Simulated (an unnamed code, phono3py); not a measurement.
# Scattering channels in AlAs (F-43m), one at a time, part 3 of 5

The second- and third-order constants of AlAs come from an earlier supercell run; what does phono3py make of them?

Measurements to reproduce:
- thermal conductivity 98 W/m/K near room temperature (given in “Combining the AFLOW GIBBS and Elastic Libraries to efficiently and robustly screen thermo-mechanical properties of solids”, 2017, arXiv:1611.05714)

phono3py 4.10.0; DFT LDA, scalar-relativistic, plane waves, PAW; PAW set soft_1; phono3py on the unnamed code's force constants.

So far, κ at 300 K (W/m/K): step 2 (relaxation-time solution) 76.6; step 9 (q-mesh of the transport sums 17×17×17) 75.0; step 10 (q-mesh of the transport sums 23×23×23) 79.7; step 12 (boundary mean free path 0.3 micrometre) 40.8; step 13 (boundary mean free path 100 micrometre) 76.2.

## 15. Adding coherences, third order supercell 3×3×3, supercell 6×6×6

Close branches can carry heat by tunnelling between them, which the particle picture leaves out.

Contents of phono3py.yaml:

```yaml
phono3py:
  version: "4.10.0"
  frequency_unit_conversion_factor: 15.633302
  symmetry_tolerance: 1.00000e-05

physical_unit:
  atomic_mass: "AMU"
  length: "angstrom"

space_group:
  type: "F-43m"
  number: 216
  Hall_symbol: "F -4 2 3"

primitive_matrix:
- [  1.000000000000000,  0.000000000000000,  0.000000000000000 ]
- [  0.000000000000000,  1.000000000000000,  0.000000000000000 ]
- [  0.000000000000000,  0.000000000000000,  1.000000000000000 ]

supercell_matrix:
- [   3,   0,   0 ]
- [   0,   3,   0 ]
- [   0,   0,   3 ]

# [primitive_cell block left out]
unit_cell:
  lattice:
  - [     0.000000000000000,     2.814436708000000,     2.814436708000000 ] # a
  - [     2.814436708000000,     0.000000000000000,     2.814436708000000 ] # b
  - [     2.814436708000000,     2.814436708000000,     0.000000000000000 ] # c
  points:
  - symbol: Al # 1
    coordinates: [  0.000000000000000,  0.000000000000000,  0.000000000000000 ]
    mass: 26.981538
    reduced_to: 1
  - symbol: As # 2
    coordinates: [  0.250000000000000,  0.250000000000000,  0.250000000000000 ]
    mass: 74.921595
    reduced_to: 2

# [supercell block left out]
phonon_supercell_matrix:
- [   6,   0,   0 ]
- [   0,   6,   0 ]
- [   0,   0,   6 ]

# [phonon_primitive_cell block left out]
# [phonon_supercell block left out]
nac:
  born_effective_charge:
  - # 1 (Al)
    - [  2.148050712557910,  0.000000000000000,  0.000000000000000 ]
    - [  0.000000000000000,  2.148050712557910,  0.000000000000000 ]
    - [  0.000000000000000,  0.000000000000000,  2.148050712557910 ]
  - # 2 (As)
    - [ -2.148050712557910,  0.000000000000000,  0.000000000000000 ]
    - [  0.000000000000000, -2.148050712557910,  0.000000000000000 ]
    - [  0.000000000000000,  0.000000000000000, -2.148050712557910 ]
  dielectric_constant:
    - [  9.438149166309426,  0.000000000000000,  0.000000000000000 ]
    - [  0.000000000000000,  9.438149166309424,  0.000000000000000 ]
    - [  0.000000000000000,  0.000000000000000,  9.438149166309429 ]
  unit_conversion_factor: 14.399645
```

On the command line:

```console
phono3py phono3py.yaml --mesh 19 19 19 --br --isotope --tt smm19 --ts 50 100 150 200 300 400 500 600 800
```

Output:

```text
[banner, memory and clock lines left out]
Rust backend (phonors) using rayon (8 threads).
Running in phono3py.load mode.
Spglib version 2.8.0
----------------------------- General settings -----------------------------
Run mode: conductivity-RTA
HDF5 data compression filter: gzip
Crystal structure was read from "phono3py.yaml".
Supercell (dim): [3 3 3]
Phonon supercell (dim-fc2): [6 6 6]
Primitive matrix:
  [1. 0. 0.]
  [0. 1. 0.]
  [0. 0. 1.]
Spacegroup: F-43m (216)
Use -v option to watch primitive cell, unit cell, and supercell structures.
NAC parameters were read from "phono3py.yaml".
fc3 was read from "fc3.hdf5".
fc2 was read from "fc2.hdf5".
----------------------------- Force constants ------------------------------
Max drift of fc3: 0.00000000 (zzz) 0.00000000 (zzz) 0.00000000 (zzz)
Max drift of fc2: -0.00000000 (zz) -0.00000000 (zz)
--------------------------- Calculation settings ---------------------------
Non-analytical term correction (NAC): True
NAC unit conversion factor:  14.39964
BZ integration: Tetrahedron-method
Temperature:  50.0  100.0  150.0  200.0  300.0 ... 800.0
Cutoff frequency: 0.01
Mesh sampling: [ 19 19 19 ]
Generating grid system ... [ 19 19 19 ]
fc3-r2q-transformation over three atoms: True
Optional transport type: SMM19
--------------------------- Phonon calculations ----------------------------
  PRB 50, 13035(R) (1994), PRB 55, 10355 (1997)
  G-cutoff distance: 1.17, Number of G-points: 307, Lambda: 0.37
Running harmonic phonon calculations...
-------------------- Lattice thermal conductivity (RTA) --------------------
Running heat capacity calculations...
Running velocity calculations...
Running isotope scattering calculations with tetrahedron method...
======================= Grid point 0 (1/220) =======================
q-point: ( 0.00  0.00  0.00)
Boundary mean free path (millimeter): 1000.000
Mass variance parameters: 0.00e+00 0.00e+00
Number of triplets: 220
Frequency     group velocity (x, y, z)     |gv|
  -0.000   (   0.000    0.000    0.000)    0.000
  -0.000   (   0.000    0.000    0.000)    0.000
   0.000   (   0.000    0.000    0.000)    0.000
  10.749   (  -0.000    0.000   -0.000)    0.000
  10.749   (   0.000    0.000    0.000)    0.000
  10.749   (   0.000    0.000    0.000)    0.000
======================= Grid point 1 (2/220) =======================
q-point: ( 0.05  0.00  0.00)
Boundary mean free path (millimeter): 1000.000
Mass variance parameters: 0.00e+00 0.00e+00
Number of triplets: 670
Frequency     group velocity (x, y, z)     |gv|
   0.469   ( -16.473   16.473   16.473)   28.531
   0.469   ( -16.473   16.473   16.473)   28.531
   1.026   ( -36.045   36.045   36.045)   62.431
  10.730   (   1.355   -1.355   -1.355)    2.347
  10.730   (   1.355   -1.355   -1.355)    2.347
  11.824   (   0.618   -0.618   -0.618)    1.071
[217 grid points left out]
======================= Grid point 1647 (220/220) =======================
q-point: (-0.26  0.47  0.21)
Boundary mean free path (millimeter): 1000.000
Mass variance parameters: 0.00e+00 0.00e+00
Number of triplets: 1810
Frequency     group velocity (x, y, z)     |gv|
   3.641   (  10.204    4.465   -0.000)   11.138
   3.959   (  -5.456    1.110    0.000)    5.567
   5.819   (   0.378   -2.165    0.000)    2.198
  10.023   (   4.693   -0.372   -0.000)    4.707
  10.117   (  -3.032    5.741   -0.000)    6.492
  10.260   (  -4.224   -8.706    0.000)    9.677
=================== End of collection of collisions ===================
----------- Thermal conductivity (W/m-k) with tetrahedron method -----------
#          T(K)        xx         yy         zz         yz         xz         xy
K_intra    50.0    1022.540   1022.540   1022.540     -0.000      0.000      0.000
K_intra   100.0     301.098    301.098    301.098     -0.000      0.000      0.000
K_intra   150.0     169.764    169.764    169.764     -0.000      0.000      0.000
K_intra   200.0     119.766    119.766    119.766     -0.000      0.000      0.000
K_intra   300.0      76.598     76.598     76.598     -0.000      0.000      0.000
K_intra   400.0      56.678     56.678     56.678     -0.000      0.000      0.000
K_intra   500.0      45.072     45.072     45.072     -0.000      0.000      0.000
K_intra   600.0      37.441     37.441     37.441     -0.000      0.000      0.000
K_intra   800.0      27.994     27.994     27.994     -0.000      0.000      0.000

K_inter    50.0       4.796      4.796      4.796     -0.000      0.000     -0.000
K_inter   100.0       1.480      1.480      1.480     -0.000      0.000     -0.000
K_inter   150.0       0.834      0.834      0.834     -0.000      0.000     -0.000
K_inter   200.0       0.595      0.595      0.595     -0.000      0.000      0.000
K_inter   300.0       0.407      0.407      0.407     -0.000      0.000      0.000
K_inter   400.0       0.323      0.323      0.323     -0.000      0.000      0.000
K_inter   500.0       0.274      0.274      0.274     -0.000      0.000      0.000
K_inter   600.0       0.240      0.240      0.240     -0.000      0.000      0.000
K_inter   800.0       0.198      0.198      0.198     -0.000      0.000      0.000

K_TOT      50.0    1027.337   1027.337   1027.337     -0.000      0.000      0.000
K_TOT     100.0     302.578    302.578    302.578     -0.000      0.000      0.000
K_TOT     150.0     170.597    170.597    170.597     -0.000      0.000      0.000
K_TOT     200.0     120.361    120.361    120.361     -0.000      0.000      0.000
K_TOT     300.0      77.005     77.005     77.005     -0.000      0.000      0.000
K_TOT     400.0      57.001     57.001     57.001     -0.000      0.000      0.000
K_TOT     500.0      45.346     45.346     45.346     -0.000      0.000      0.000
K_TOT     600.0      37.681     37.681     37.681     -0.000      0.000      0.000
K_TOT     800.0      28.192     28.192     28.192     -0.000      0.000      0.000

Thermal conductivity related properties were written into
"kappa-m191919.hdf5".
Summary of calculation was written in "phono3py.yaml".
```

The job ended after 20 s (8 threads of Arm Neoverse V2, shared host; peak memory 0.26 GiB; 2.2 min of CPU time).

This step gave:

- κ at 300 K: 77 W/m/K
- κ xx, yy, zz at 300 K: 77, 77, 77 W/m/K

W/m/K. Kappa, by row:

| T (K) | xx | yy | zz | yz | xz | xy | intra mean | inter mean |
| --- | --- | --- | --- | --- | --- | --- | --- | --- |
| 50 | 1027 | 1027 | 1027 | 0 | 0 | 0 | 1023 | 4.796 |
| 100 | 302.6 | 302.6 | 302.6 | 0 | 0 | 0 | 301.1 | 1.48 |
| 150 | 170.6 | 170.6 | 170.6 | 0 | 0 | 0 | 169.8 | 0.8337 |
| 200 | 120.4 | 120.4 | 120.4 | 0 | 0 | 0 | 119.8 | 0.5951 |
| 300 | 77 | 77 | 77 | 0 | 0 | 0 | 76.6 | 0.4065 |
| 400 | 57 | 57 | 57 | 0 | 0 | 0 | 56.68 | 0.3232 |
| 500 | 45.35 | 45.35 | 45.35 | 0 | 0 | 0 | 45.07 | 0.2736 |
| 600 | 37.68 | 37.68 | 37.68 | 0 | 0 | 0 | 37.44 | 0.2402 |
| 800 | 28.19 | 28.19 | 28.19 | 0 | 0 | 0 | 27.99 | 0.1982 |

κ at 300 K goes from 76.6 in the base run to 77 W/(m K).

## 16. Gaussian smearing, third order supercell 3×3×3, supercell 6×6×6

A Gaussian replaces the tetrahedron method for energy conservation; its width must match the mesh.

phono3py.yaml is that of step 15.

On the command line:

```console
phono3py phono3py.yaml --mesh 19 19 19 --br --isotope --sigma 0.03 --ts 100 300 600
```

Output:

```text
[banner, memory and clock lines left out]
Rust backend (phonors) using rayon (8 threads).
Running in phono3py.load mode.
Spglib version 2.8.0
----------------------------- General settings -----------------------------
Run mode: conductivity-RTA
HDF5 data compression filter: gzip
Crystal structure was read from "phono3py.yaml".
Supercell (dim): [3 3 3]
Phonon supercell (dim-fc2): [6 6 6]
Primitive matrix:
  [1. 0. 0.]
  [0. 1. 0.]
  [0. 0. 1.]
Spacegroup: F-43m (216)
Use -v option to watch primitive cell, unit cell, and supercell structures.
NAC parameters were read from "phono3py.yaml".
fc3 was read from "fc3.hdf5".
fc2 was read from "fc2.hdf5".
----------------------------- Force constants ------------------------------
Max drift of fc3: 0.00000000 (zzz) 0.00000000 (zzz) 0.00000000 (zzz)
Max drift of fc2: -0.00000000 (zz) -0.00000000 (zz)
--------------------------- Calculation settings ---------------------------
Non-analytical term correction (NAC): True
NAC unit conversion factor:  14.39964
BZ integration: Smearing=0.03
Temperature:  100.0  300.0  600.0
Cutoff frequency: 0.01
Mesh sampling: [ 19 19 19 ]
Generating grid system ... [ 19 19 19 ]
fc3-r2q-transformation over three atoms: True
--------------------------- Phonon calculations ----------------------------
  PRB 50, 13035(R) (1994), PRB 55, 10355 (1997)
  G-cutoff distance: 1.17, Number of G-points: 307, Lambda: 0.37
Running harmonic phonon calculations...
-------------------- Lattice thermal conductivity (RTA) --------------------
Running heat capacity calculations...
Running velocity calculations...
Running isotope scattering calculations sigma=0.03...
======================= Grid point 0 (1/220) =======================
q-point: ( 0.00  0.00  0.00)
Boundary mean free path (millimeter): 1000.000
Mass variance parameters: 0.00e+00 0.00e+00
Number of triplets: 220
Frequency     group velocity (x, y, z)     |gv|
  -0.000   (   0.000    0.000    0.000)    0.000
  -0.000   (   0.000    0.000    0.000)    0.000
   0.000   (   0.000    0.000    0.000)    0.000
  10.749   (   0.000    0.000    0.000)    0.000
  10.749   (   0.000    0.000    0.000)    0.000
  10.749   (   0.000    0.000   -0.000)    0.000
======================= Grid point 1 (2/220) =======================
q-point: ( 0.05  0.00  0.00)
Boundary mean free path (millimeter): 1000.000
Mass variance parameters: 0.00e+00 0.00e+00
Number of triplets: 670
Frequency     group velocity (x, y, z)     |gv|
   0.469   ( -16.473   16.473   16.473)   28.531
   0.469   ( -16.473   16.473   16.473)   28.531
   1.026   ( -36.045   36.045   36.045)   62.431
  10.730   (   1.355   -1.355   -1.355)    2.347
  10.730   (   1.355   -1.355   -1.355)    2.347
  11.824   (   0.618   -0.618   -0.618)    1.071
[217 grid points left out]
======================= Grid point 1647 (220/220) =======================
q-point: (-0.26  0.47  0.21)
Boundary mean free path (millimeter): 1000.000
Mass variance parameters: 0.00e+00 0.00e+00
Number of triplets: 1810
Frequency     group velocity (x, y, z)     |gv|
   3.641   (  10.204    4.465   -0.000)   11.138
   3.959   (  -5.456    1.110    0.000)    5.567
   5.819   (   0.378   -2.165    0.000)    2.198
  10.023   (   4.693   -0.372   -0.000)    4.707
  10.117   (  -3.032    5.741   -0.000)    6.492
  10.260   (  -4.224   -8.706    0.000)    9.677
=================== End of collection of collisions ===================
----------- Thermal conductivity (W/m-k) for sigma=0.03 -----------
#  T(K)        xx         yy         zz         yz         xz         xy
  100.0     304.381    304.381    304.381     -0.000      0.000      0.000
  300.0      76.658     76.658     76.658     -0.000      0.000      0.000
  600.0      37.431     37.431     37.431     -0.000      0.000      0.000

Thermal conductivity related properties and sigma 0.03
were written into "kappa-m191919-s0.03.hdf5".
Summary of calculation was written in "phono3py.yaml".
```

Run time: 17 s. Hardware: 8 threads; peak memory 0.26 GiB; 2 min of CPU time.

Numbers from this step:

```
κ at 300 K            : 76.66 W/m/K
κ xx, yy, zz at 300 K : 76.66, 76.66, 76.66 W/m/K
```

W/m/K. Kappa, by row:

| T (K) | xx | yy | zz | yz | xz | xy |
| --- | --- | --- | --- | --- | --- | --- |
| 100 | 304.4 | 304.4 | 304.4 | 0 | 0 | 0 |
| 300 | 76.66 | 76.66 | 76.66 | 0 | 0 | 0 |
| 600 | 37.43 | 37.43 | 37.43 | 0 | 0 | 0 |

With a width of 0.03 THz κ at 300 K is 76.7 W/(m K), +0.1 % from the tetrahedron value.

## 17. Gaussian smearing, third order supercell 3×3×3, supercell 6×6×6 (run 2)

A Gaussian replaces the tetrahedron method for energy conservation; its width must match the mesh.

phono3py.yaml is that of step 16.

On the command line:

```console
phono3py phono3py.yaml --mesh 19 19 19 --br --isotope --sigma 0.05 --ts 100 300 600
```

Output:

```text
[banner, memory and clock lines left out]
Rust backend (phonors) using rayon (8 threads).
Running in phono3py.load mode.
Spglib version 2.8.0
----------------------------- General settings -----------------------------
Run mode: conductivity-RTA
HDF5 data compression filter: gzip
Crystal structure was read from "phono3py.yaml".
Supercell (dim): [3 3 3]
Phonon supercell (dim-fc2): [6 6 6]
Primitive matrix:
  [1. 0. 0.]
  [0. 1. 0.]
  [0. 0. 1.]
Spacegroup: F-43m (216)
Use -v option to watch primitive cell, unit cell, and supercell structures.
[...]
10.117   (  -3.032    5.741   -0.000)    6.492
  10.260   (  -4.224   -8.706    0.000)    9.677
=================== End of collection of collisions ===================
----------- Thermal conductivity (W/m-k) for sigma=0.05 -----------
#  T(K)        xx         yy         zz         yz         xz         xy
  100.0     298.805    298.805    298.805     -0.000      0.000      0.000
  300.0      75.754     75.754     75.754     -0.000      0.000      0.000
  600.0      37.002     37.002     37.002     -0.000      0.000      0.000

Thermal conductivity related properties and sigma 0.05
were written into "kappa-m191919-s0.05.hdf5".
Summary of calculation was written in "phono3py.yaml".
```

Run time: 18 s. Hardware: 8 threads; peak memory 0.26 GiB.

Numbers from this step:

| Item | Value |
| --- | --- |
| κ at 300 K | 75.75 W/m/K |
| κ xx, yy, zz at 300 K | 75.75, 75.75, 75.75 W/m/K |

W/m/K. Kappa, by row:

| T (K) | xx | yy | zz | yz | xz | xy |
| --- | --- | --- | --- | --- | --- | --- |
| 100 | 298.8 | 298.8 | 298.8 | 0 | 0 | 0 |
| 300 | 75.75 | 75.75 | 75.75 | 0 | 0 | 0 |
| 600 | 37 | 37 | 37 | 0 | 0 | 0 |

With a width of 0.05 THz κ at 300 K is 75.8 W/(m K), -1.1 % from the tetrahedron value.

## 18. Two-phonon phase space, third order supercell 3×3×3, supercell 6×6×6

The two-phonon density of states counts the channels open to a mode, without matrix elements.

phono3py.yaml is that of step 17.

On the command line:

```console
phono3py phono3py.yaml --mesh 23 23 23 --jdos --gp 0 --num-freq-points 80
```

Output:

```text
[banner, memory and clock lines left out]
Rust backend (phonors) using rayon (8 threads).
Running in phono3py.load mode.
Spglib version 2.8.0
----------------------------- General settings -----------------------------
Run mode: jdos
HDF5 data compression filter: gzip
Crystal structure was read from "phono3py.yaml".
Supercell (dim): [3 3 3]
Phonon supercell (dim-fc2): [6 6 6]
Primitive matrix:
  [1. 0. 0.]
  [0. 1. 0.]
  [0. 0. 1.]
Spacegroup: F-43m (216)
Use -v option to watch primitive cell, unit cell, and supercell structures.
NAC parameters were read from "phono3py.yaml".
fc3 was read from "fc3.hdf5".
fc2 was read from "fc2.hdf5".
----------------------------- Force constants ------------------------------
Max drift of fc3: 0.00000000 (zzz) 0.00000000 (zzz) 0.00000000 (zzz)
Max drift of fc2: -0.00000000 (zz) -0.00000000 (zz)
--------------------------- Calculation settings ---------------------------
Non-analytical term correction (NAC): True
NAC unit conversion factor:  14.39964
BZ integration: Tetrahedron-method
Cutoff frequency: 0.01
Number of frequency sampling points: 80
Mesh sampling: [ 23 23 23 ]
Generating grid system ... [ 23 23 23 ]
  PRB 50, 13035(R) (1994), PRB 55, 10355 (1997)
  G-cutoff distance: 1.17, Number of G-points: 307, Lambda: 0.37
--------------------------------- Joint DOS ---------------------------------
Running harmonic phonon calculations...
======================= Grid point 0 (1/1) =======================
q-point: ( 0.00  0.00  0.00)
Number of triplets: 364
Frequency
  -0.000
  -0.000
   0.000
  10.749
  10.749
  10.749
Tetrahedron method is used.
Calculations at 80 frequency points are divided into 8 batches.
1/8: [ 1  2  3  4  5  6  7  8  9 10]
2/8: [11 12 13 14 15 16 17 18 19 20]
3/8: [21 22 23 24 25 26 27 28 29 30]
4/8: [31 32 33 34 35 36 37 38 39 40]
5/8: [41 42 43 44 45 46 47 48 49 50]
6/8: [51 52 53 54 55 56 57 58 59 60]
7/8: [61 62 63 64 65 66 67 68 69 70]
8/8: [71 72 73 74 75 76 77 78 79 80]
JDOS is written into "jdos-m232323-g0.dat".
```

Wall time 1.7 s (8 threads); peak memory 0.26 GiB; 2.4 s of CPU time.

The joint density of states at Gamma has structure finer than the step of the table below, so its rows give means over 2 THz, whole bins alone (the curve runs from 0 to 23.8 THz). Peaks (THz: height): absorption class 0.6: 7.96, 1.8: 2.62, 4.2: 4.58, 7.2: 5.78; decay class 8.4: 2.03, 13.3: 6.12, 16.0: 6.7, 20.8: 6.60.

Joint density of states at Gamma against frequency; means over each step:

| frequency (THz) | absorption class (1/THz) | decay class (1/THz) |
| --- | --- | --- |
| 2 | 2.31 | 0.0595 |
| 4 | 2.30 | 0.502 |
| 6 | 2.83 | 1.45 |
| 8 | 3.86 | 1.48 |
| 10 | 0.458 | 0.758 |
| 12 | 0.00646 | 2.06 |
| 14 | 0 | 4.38 |
| 16 | 0 | 2.76 |
| 18 | 0 | 0.123 |
| 20 | 0 | 2.70 |
| 22 | 0 | 1.77 |

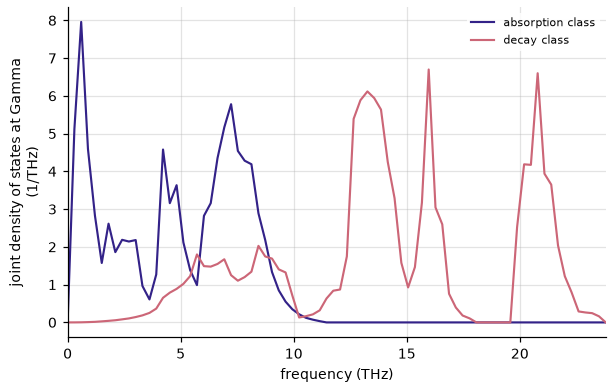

Joint density of states at Gamma, plotted against frequency.

(Continued in part 4 of 5.)

[Logs are printed without paths, hosts, clocks, repeated set-up lines and the standing remarks that a program may print on its own settings, such as how far it seeks lower states.]

[Hosts, paths, dates, database ids (printed as entryN), source tags and the programs' standing remarks are cut or masked in the printed files.]

[A step with changed settings may run another functional than the one named; its input shows which.]
